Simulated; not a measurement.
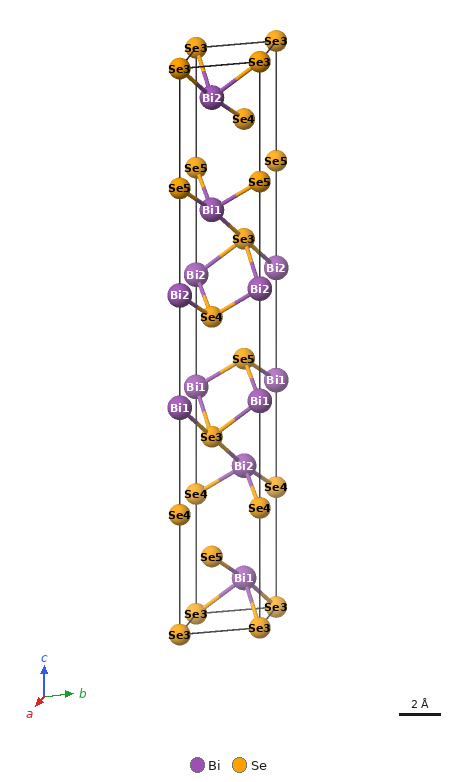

Figure 1. The structure as given in the input (ball-and-stick view of the cell 3 times as large as that of the calculation, set on its symmetry axes, seen slightly off an axis; atoms are numbered from 1 in the order of the input). Near neighbours in the crystal (not all of them lie inside the picture): Bi has 6 Se at 2.85 to 3.07 Å; Se has 6 Bi at 3.07 Å; Se has 3 Bi at 2.85 Å.

Bi$_{2}$Se$_{3}$: field-gradient calculation

- system: Bi$_{2}$Se$_{3}$ (R-3m, 5 atoms in the cell)
- method: DFT, PBE, plane waves, PAW, no spin polarisation

The structure derives from an entry of the Crystallography Open Database. Figures and captions count atoms from 1; the log counts them from 0 in places.

### Input file
```yaml
crystal:
  lattice:
    - [2.0715, 1.1959810826, 9.5453333333]
    - [-2.0715, 1.1959810826, 9.5453333333]
    - [0.0, -2.3919621653, 9.5453333333]
  atoms:
    - { symbol: Bi, position: [0.4008, 0.4008, 0.4008] }
    - { symbol: Bi, position: [0.5992, 0.5992, 0.5992] }
    - { symbol: Se, position: [0.0, 0.0, 0.0] }
    - { symbol: Se, position: [0.2117, 0.2117, 0.2117] }
    - { symbol: Se, position: [0.7883, 0.7883, 0.7883] }
kpoints:
  mp_grid: { grid: [9, 9, 9], shift: [0.5, 0.5, 0.5] }
scf:
  occupations: { method: fermi_dirac, width: 0.02 }
  algorithm: direct_min
hamiltonian:
  xc: pbe
  pseudopotentials: { kind: paw }
output:
  forces: true
  stress: true
  populations: true
  efg: { quadrupole_moments_barn: { Bi: -0.516 }, contact_densities: true }
  write_density: true
  write_potential: true
  elf: true
  volumetric_format: npy
```

Run on 4 threads of Intel Xeon @ 2.50GHz (Skylake/Cascade Lake), 96 GiB of memory available, shared host.

Command:
```bash
dft run input.yaml --threads 4 --pin off --max-ram 10240MiB --backend cpu --events-out ev --progress --plain --runs-dir out
```

### Log
```
basis.fft_grid_basis auto: the FFT boxes are laid along the combinations [[1, -1, 0], [0, 1, 0], [0, -1, 1]] of the cell's own vectors, 4.143, 9.840 and 4.143 Å long. The dense box has 30×72×30 points. Along the cell's own vectors, as sized, it would have 72×72×72, 5.76 times as many. Of the 12 symmetry operations that the crystal satisfies within crystal.symmetry.tolerance (time reversal apart; of a slab, those that keep its plane) the dense box along the cell's own vectors carries 12, and the one as laid loses 8 of those. basis.fft_grid_basis: typed keeps the cell's own vectors: state it where this run's energies or levels are differenced outside the engine with another run's, or held beside a run that keeps those vectors. Those combinations have planes normal to reciprocal vector 3, as the cell's own vectors have. Each planar average written beside output.write_density, output.write_potential has a row for each plane of the box: 30. The volumetric files lie along those combinations, not along the cell's own vectors: a cube or XSF file states them, and fields.json those of NumPy files.
Bi: output.efg is read without spin–orbit coupling, which moves field gradients at and beside such atoms by some per cent and up to a factor of two; PAW files take it under magnetization.noncollinear and magnetization.spin_orbit
Engine: dft, x86_64-unknown-linux-gnu
Pseudopotentials: kind: paw
Pseudopotential: Bi, paw, valence charge 15, recommended cutoff 420 eV (normal), Bi.paw
Pseudopotential: Se, paw, valence charge 16, recommended cutoff 420 eV (normal), Se.paw
Functional definition: PBE
  parameter kappa = 0.804
  parameter beta = 0.06672455060314922
  exchange = pbe_x(kappa = kappa, mu = beta*pi^2/3)
  correlation = pbe_c(beta = beta)
Crystal: 5 atoms, lattice volume = 141.890 Å³
Basis set: ecut = 420 eV, 2743 PW (Γ), FFT grids on a1−a2, a2, −a2+a3, exchange–correlation on 60×144×60 points (8 copies of the dense FFT grid, shifted against one another)
Bands: 47, of which v1, the nominal top of the filled ones, is band 39 counted from 1 (38 counted from 0)
Symmetry: 12 space group operations
Space group: R-3m (ITA 166), of the structure as read, at distance tolerance 5.2e-5 Å
k-points: 85 of 729
Non-local potential: Bi, projectors of the file, l = 0: 2, l = 1: 2, l = 2: 2, l = 3: 2
Non-local potential: Se, projectors of the file, l = 0: 2, l = 1: 2, l = 2: 3, l = 3: 1
PAW form: soft (Blöchl's): semilocal exchange-correlation on the pseudo side does not see the compensation charge
PAW one-centre angular grid: Bi, 590 points (default); XC on 64 Gauss nodes
PAW one-centre angular grid: Se, 590 points (default); XC on 64 Gauss nodes
Initial density: superposition of atomic densities (neutral atoms: chi_scale 0, normalization atom), corrected by the library's trained network
Initial wavefunctions: pseudopotential atomic-orbital guess
Functional: x = pbe(κ = 0.804, μ = 0.2195149727645171), c = pbe(β = 0.06672455060314922)
SCF iter   1: F=—  HF=-41202.211563 eV  |F-HF|=—  |Δ(HF+E_count)|=         —  Δρ=1.13e-3  dr2=2.78e-3  ethr=1.77e-3  ⟨swp⟩=8.8  Hψ=15962  notcnv=0
preconditioner: auto → Resta (q_TF=auto, 2.469 Å⁻¹)  ε∞=4.1  [insulator: Δε(μ)=0.270 eV  Ē_g=9.367 eV  σ=0.020 eV  W_gap=1.00  n_scr=36 (ndim 8)  ℏωp=16.5 eV  f_vac=0.033  D(μ)=0.00/eV (n_scr^D=0)  ε∞_Penn≈4.1]
SCF iter   2: F=—  HF=-41202.213923 eV  |F-HF|=—  |Δ(HF+E_count)|=   2.36e-3  Δρ=7.57e-4  dr2=1.07e-3  ethr=3.57e-6  ⟨swp⟩=4.9  Hψ=13622  notcnv=0  defer=41
iter 3 solved again at ethr=5.72e-8 eV; its pass at ethr=1.37e-6 eV (dr2=4.46e-5 eV) is discarded
SCF iter   3: F=—  HF=-41202.213585 eV  |F-HF|=—  |Δ(HF+E_count)|=   3.38e-4  Δρ=1.74e-4  dr2=4.85e-5  ethr=5.72e-8  ⟨swp⟩=4.1  Hψ=18637  notcnv=0  defer=6
SCF iter   4: F=—  HF=-41202.213563 eV  |F-HF|=—  |Δ(HF+E_count)|=   2.18e-5  Δρ=7.70e-6  dr2=1.17e-7  ethr=5.72e-8  ⟨swp⟩=2.1  Hψ=7323  notcnv=0  defer=5
SCF iter   5: F=-41202.213564 eV  HF=-41202.213564 eV  |F-HF|=1.03e-8  |Δ(HF+E_count)|=   1.00e-7  Δρ=1.88e-6  dr2=9.78e-9  ethr=1.50e-10  ⟨swp⟩=5.1  Hψ=13473  notcnv=0  defer=5
SCF 1 converged in 5 iterations: F = -41202.213564 eV  dr2 = 9.78e-9
  Residual-converged pass: ⟨swp⟩=6.2  Hψ=19904  notcnv=0  max |occ|·‖R‖ = 9.9e-9 eV (tolerance 1.0e-8 eV)  dr2=9.78e-9  dr2_onsite=4.66e-9  max |Δocc| = 8.0e-11
  greatest PAW one-centre occupation: 1.000 electrons in one spin orbital (limit 2), on the Se atom at site 4 (counted from 0), in its partial waves of l = 2
```

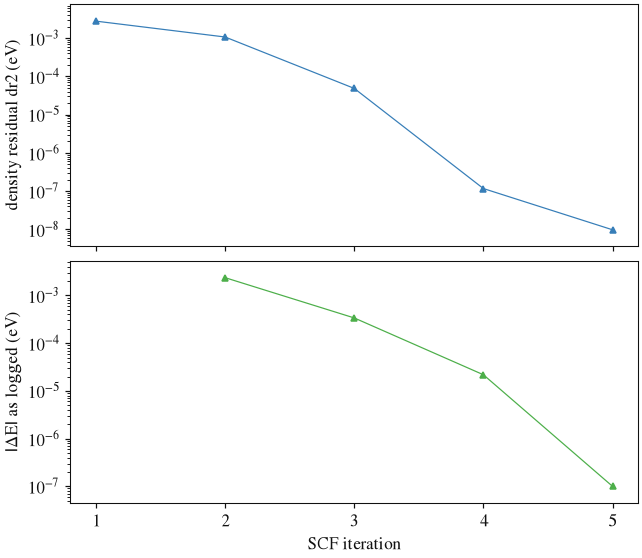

Figure 2. Convergence of the self-consistent field: density residual dr2 and size of the energy change against the SCF iteration. The residual falls at every step.

```
SCF converged after 5 iterations
Stability not checked: this state was not tested for a lower state beside it, because a direct minimisation reached the state, and no test of it is asked (direct_minimisation; see scf.lower_state_search)
Free energy (F): -41202.213564 eV
Harris-Foulkes:  -41202.213564 eV  (|F-HF|=1.03e-8)
Internal energy: -41202.213562 eV  (E = F + TS)
E sigma→0 (E₀):  -41202.213563 eV
Entropy (-TS):   -0.000002 eV (-0.000 meV/atom)
Fermi energy:    9.189218 eV
--- Per-component energies (eV) ---
  E_band       = -1338.992485
  E_kinetic    = 957.938934
  E_local      = -10358.548862  (includes V_loc(G=0)·N_el)
  E_nonlocal   = -663.321724
  E_hartree    = 4612.231117
  E_xc         = -617.080103
  E_vxc        = -584.978047  (∫ρ·V_xc dr)
  E_paw        = -27059.053700  (= ΣΔE_a)
  E_vpaw       = 85.455277  (= ΣTr[D̂ρ^β])
  E_aug_tail   = -0.002644  (compensation charges beyond the density's cutoff)
  E_ewald      = -8074.376580
  E_smearing   = -0.000002  (= −TS)
  E_closure    = 0.000000  (closes the sum)
  Σ components = -41202.213564   (vs F -41202.213564, Δ=0.00e0)
--- Forces (eV/Å), atoms counted from 1 ---
  atom   1  Bi     0.00000000     0.00000000    -0.15602719
  atom   2  Bi     0.00000000    -0.00000000     0.15602719
  atom   3  Se     0.00000000     0.00000000    -0.00000000
  atom   4  Se     0.00000000     0.00000000    -0.15501434
  atom   5  Se     0.00000000    -0.00000000     0.15501434
  max |Σ_I F_I| component: 2.78e-17 eV/Å
--- Stress (GPa, compression-positive) ---
        2.536778       0.000000       0.000000
        0.000000       2.536778      -0.000000
        0.000000      -0.000000       2.573082
  P = ⅓ Tr σ = 2.5489 GPa (25.489 kbar)
--- PAW observables at the nuclei: V_zz in 10²¹ V/m², potentials from the cell's mean, atoms counted from 1 ---
  atom   1  Bi V_zz =    +0.758436   η = 0.0000   by run symmetry: allowed   C_q = -9.4629 MHz
            electrostatic potential = -17828.231206 V   contact ρ = 17906686.916270 e/Å³
  atom   2  Bi V_zz =    +0.758436   η = 0.0000   by run symmetry: allowed   C_q = -9.4629 MHz
            electrostatic potential = -17828.231206 V   contact ρ = 17906686.916270 e/Å³
  atom   3  Se V_zz =    +7.498491   η = 0.0000   by run symmetry: allowed
            electrostatic potential = -4712.315965 V   contact ρ = 262886.841718 e/Å³
  atom   4  Se V_zz =    -2.172518   η = 0.0000   by run symmetry: allowed
            electrostatic potential = -4712.166289 V   contact ρ = 262893.974295 e/Å³
  atom   5  Se V_zz =    -2.172518   η = 0.0000   by run symmetry: allowed
            electrostatic potential = -4712.166289 V   contact ρ = 262893.974295 e/Å³
--- Band table (eV; the first three rows and the last of 85) ---
  k-point 0: bands = ["-38.3056", "-38.3056", "-38.3054", "-38.3054", "-38.2990", "-38.2990", "-38.2984", "-38.2984", "-38.2956", "-38.2954", "-38.1766", "-38.1682", "-38.1682", "-38.1376", "-38.1376", "-14.0534", "-14.0534", "-14.0515", "-14.0515", "-14.0429", "-14.0404", "-14.0320", "-14.0320", "-14.0293", "-14.0293", "-5.3583", "-4.6405", "-3.7565", "-0.4583", "0.3429", "6.8276", "7.0296", "7.1796", "7.1796", "7.2319", "7.2319", "7.8587", "7.8587", "9.0522", "9.3263", "10.4821", "10.4821", "11.2036", "11.7896", "11.7896", "14.9167", "16.0176"]
  k-point 1: bands = ["-38.3056", "-38.3056", "-38.3054", "-38.3054", "-38.2990", "-38.2990", "-38.2984", "-38.2984", "-38.2955", "-38.2954", "-38.1766", "-38.1683", "-38.1682", "-38.1376", "-38.1376", "-14.0551", "-14.0529", "-14.0505", "-14.0486", "-14.0412", "-14.0387", "-14.0337", "-14.0324", "-14.0309", "-14.0293", "-5.2420", "-4.5575", "-3.6778", "-0.5484", "0.2300", "6.1142", "6.2464", "6.7729", "6.9625", "7.3241", "7.7337", "7.7718", "7.9201", "8.4266", "10.1352", "10.8014", "10.9151", "11.2975", "11.7242", "11.8950", "14.6331", "15.2456"]
  k-point 2: bands = ["-38.3056", "-38.3056", "-38.3054", "-38.3053", "-38.2990", "-38.2990", "-38.2985", "-38.2984", "-38.2955", "-38.2954", "-38.1765", "-38.1683", "-38.1683", "-38.1376", "-38.1376", "-14.0604", "-14.0574", "-14.0439", "-14.0420", "-14.0399", "-14.0359", "-14.0348", "-14.0323", "-14.0315", "-14.0288", "-4.9094", "-4.3008", "-3.4935", "-0.8096", "-0.1383", "5.2471", "5.4781", "6.0809", "6.3438", "6.7791", "7.3633", "7.8570", "8.0353", "8.5893", "10.2632", "10.9624", "11.2085", "11.6903", "12.1243", "12.9313", "13.8281", "15.2505"]
  k-point 84: bands = ["-38.3056", "-38.3056", "-38.3054", "-38.3054", "-38.2990", "-38.2990", "-38.2984", "-38.2984", "-38.2956", "-38.2954", "-38.1766", "-38.1682", "-38.1682", "-38.1376", "-38.1376", "-14.0534", "-14.0534", "-14.0515", "-14.0515", "-14.0428", "-14.0406", "-14.0320", "-14.0320", "-14.0293", "-14.0293", "-5.2015", "-4.9661", "-3.4747", "-0.8802", "0.7022", "6.3886", "7.0863", "7.0863", "7.4489", "7.4489", "7.5415", "7.6923", "7.6923", "8.6265", "9.7138", "10.7823", "10.7823", "11.1370", "11.4585", "11.4585", "14.8694", "15.7603"]
--- Löwdin populations: 5 sites ---
  site symbol       q [e]
     0     Bi     14.3487
     1     Bi     14.3487
     2     Se     16.4995
     3     Se     16.3103
     4     Se     16.3103
  spilling = 0.002342 (of n_electrons = 78.000000)
```

### File populations.tsv
```
# site	symbol	l	j	q
# orbitals = lowdin
# n_electrons = 78.000000
# spilling = 0.002342
0	Bi	0_6S	-	1.967621
0	Bi	1_6P	-	2.382391
0	Bi	2_5D	-	9.998655
1	Bi	0_6S	-	1.967621
1	Bi	1_6P	-	2.382391
1	Bi	2_5D	-	9.998655
2	Se	0_4S	-	1.875040
2	Se	1_4P	-	4.624569
2	Se	2_3D	-	9.999864
3	Se	0_4S	-	1.895515
3	Se	1_4P	-	4.414903
3	Se	2_3D	-	9.999840
4	Se	0_4S	-	1.895515
4	Se	1_4P	-	4.414903
4	Se	2_3D	-	9.999840
```

### File rho_z.tsv
```
# z_ang	rho[e/angstrom^3]
# format = dft-planar-average/11
# lattice	2.071500000	1.195981083	9.545333333
# lattice	-2.071500000	1.195981083	9.545333333
# lattice	0.000000000	-2.391962165	9.545333333
# sites	5
# site	83	0.000000000	-0.000000000	11.477308800
# site	83	0.000000000	-0.000000000	17.158691200
# site	34	0.000000000	0.000000000	0.000000000
# site	34	0.000000000	-0.000000000	6.062241200
# site	34	0.000000000	-0.000000000	22.573758800
0.000000	6.401979e-1
0.328016	6.024146e-1
0.656031	5.250795e-1
0.984047	4.796275e-1
1.312063	5.077387e-1
1.640079	5.912142e-1
1.968094	6.670527e-1
2.296110	6.771473e-1
2.624126	6.205643e-1
2.952141	5.461578e-1
3.280157	4.955778e-1
3.608173	4.770244e-1
3.936188	4.808693e-1
4.264204	4.941259e-1
4.592220	5.059327e-1
4.920236	5.104043e-1
5.248251	5.059327e-1
5.576267	4.941259e-1
5.904283	4.808693e-1
6.232298	4.770244e-1
6.560314	4.955778e-1
6.888330	5.461578e-1
7.216345	6.205643e-1
7.544361	6.771473e-1
7.872377	6.670527e-1
8.200393	5.912142e-1
8.528408	5.077387e-1
8.856424	4.796275e-1
9.184440	5.250795e-1
9.512455	6.024146e-1
```

### File v_z.tsv
```
# z_ang	v_es[eV]	v_tot[eV]
# format = dft-planar-average/11
# xc	pbe
# density_cutoff_ev	1680
# datasets	Bi=:simpson_from_first_knot:soft	Se=:simpson_from_first_knot:soft
# lattice	2.071500000	1.195981083	9.545333333
# lattice	-2.071500000	1.195981083	9.545333333
# lattice	0.000000000	-2.391962165	9.545333333
# sites	5
# site	83	0.000000000	-0.000000000	11.477308800
# site	83	0.000000000	-0.000000000	17.158691200
# site	34	0.000000000	0.000000000	0.000000000
# site	34	0.000000000	-0.000000000	6.062241200
# site	34	0.000000000	-0.000000000	22.573758800
0.000000	8.004749e0	-1.299802e0
0.328016	8.013689e0	-1.281136e0
0.656031	7.988257e0	-1.292472e0
0.984047	7.858023e0	-1.426145e0
1.312063	7.621260e0	-1.691017e0
1.640079	7.286947e0	-2.078826e0
1.968094	6.843371e0	-2.588365e0
2.296110	6.283943e0	-3.198226e0
2.624126	5.608001e0	-3.898902e0
2.952141	4.847224e0	-4.671542e0
3.280157	4.097758e0	-5.437333e0
3.608173	3.442853e0	-6.130944e0
3.936188	2.907415e0	-6.723918e0
4.264204	2.519178e0	-7.159456e0
4.592220	2.299562e0	-7.401999e0
4.920236	2.233626e0	-7.473913e0
5.248251	2.299562e0	-7.401999e0
5.576267	2.519178e0	-7.159456e0
5.904283	2.907415e0	-6.723918e0
6.232298	3.442853e0	-6.130944e0
6.560314	4.097758e0	-5.437333e0
6.888330	4.847224e0	-4.671542e0
7.216345	5.608001e0	-3.898902e0
7.544361	6.283943e0	-3.198226e0
7.872377	6.843371e0	-2.588365e0
8.200393	7.286947e0	-2.078826e0
8.528408	7.621260e0	-1.691017e0
8.856424	7.858023e0	-1.426145e0
9.184440	7.988257e0	-1.292472e0
9.512455	8.013689e0	-1.281136e0
```

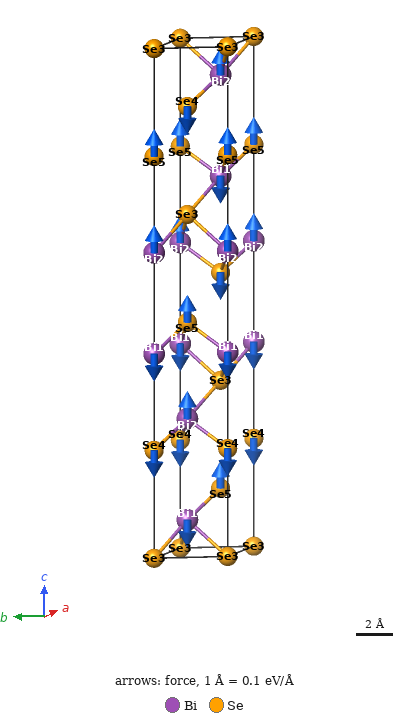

Figure 3. Forces on the atoms as blue arrows (ball-and-stick view of the cell 3 times as large as that of the calculation, set on its symmetry axes, seen at an oblique angle; atoms are numbered from 1 in the order of the input). The largest act on Bi1, Bi2 (0.16 eV/Å); Se4, Se5 (0.16 eV/Å). The geometry is not a stationary point of this energy.

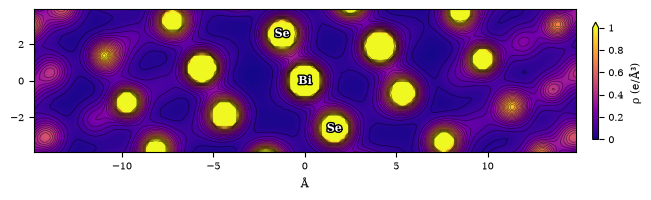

Figure 4. Valence pseudo-density on the (111) plane of the conventional cell. The plane passes through Bi and Se nuclei. Bi–Se (2.85 Å): the density is about 0.34 e/Å³ at the midpoint. Bi–Se (3.07 Å): the density is about 0.22 e/Å³ at the midpoint. Away from the nuclei the density in this plane falls to 0.01 e/Å³ at its lowest. In a PAW calculation such maps are meaningful between the atoms, not at the nuclei.

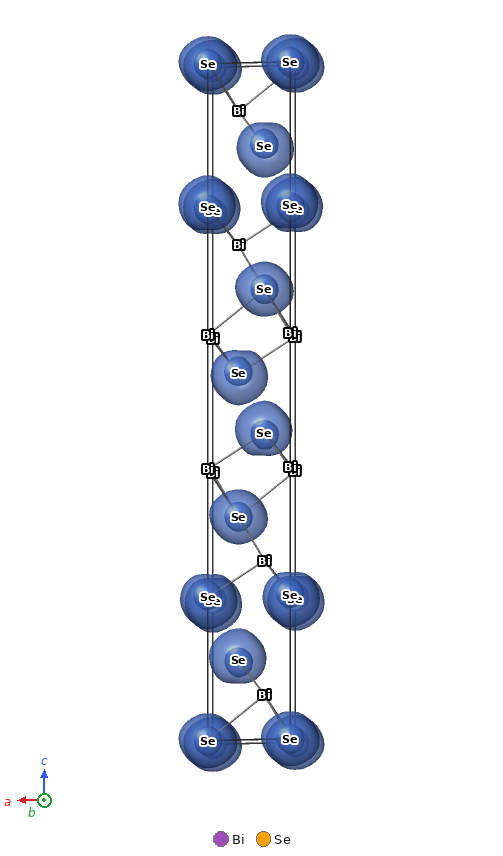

Figure 5. Isosurface of the electron localisation function at 0.7 (blue), seen at an oblique angle. Core shells and regions of very low density are left out. Sticks mark near contacts. The outline is the cell set on symmetry axes. Values along the shortest contacts: Bi–Se (2.85 Å): the ELF peaks at about 0.80 in the valence shell of Se, 0.9 Å from its nucleus, and drops to about 0.35 between the two atoms. Bi–Se (3.07 Å): the ELF peaks at about 0.80 in the valence shell of Se, 0.8 Å from its nucleus, and drops to about 0.30 between the two atoms.

### Summary

- outcome: converged
- space group (tolerance 0.01 Å): R-3m (166)
- electrons treated: 78
- free energy: −41202.2136 eV
- Fermi energy: 9.189 eV
- pressure: 2.55 GPa
- field gradient V_zz (10²¹ V/m²): Bi 0.76, Bi 0.76, Se 7.50, Se −2.17, Se −2.17
- largest force (length of the vector): 0.156 eV/Å
- wall time: 28 s (CPU time 1.8 min)
- peak memory: 1.6 GiB

### Remarks

Settings chosen away from the usual ones: kpoints.mp_grid.shift = [0.5, 0.5, 0.5], scf.algorithm = "direct_min". The program warns: the field gradients leave out spin–orbit coupling. Spin–orbit coupling is left out, which matters for Bi.
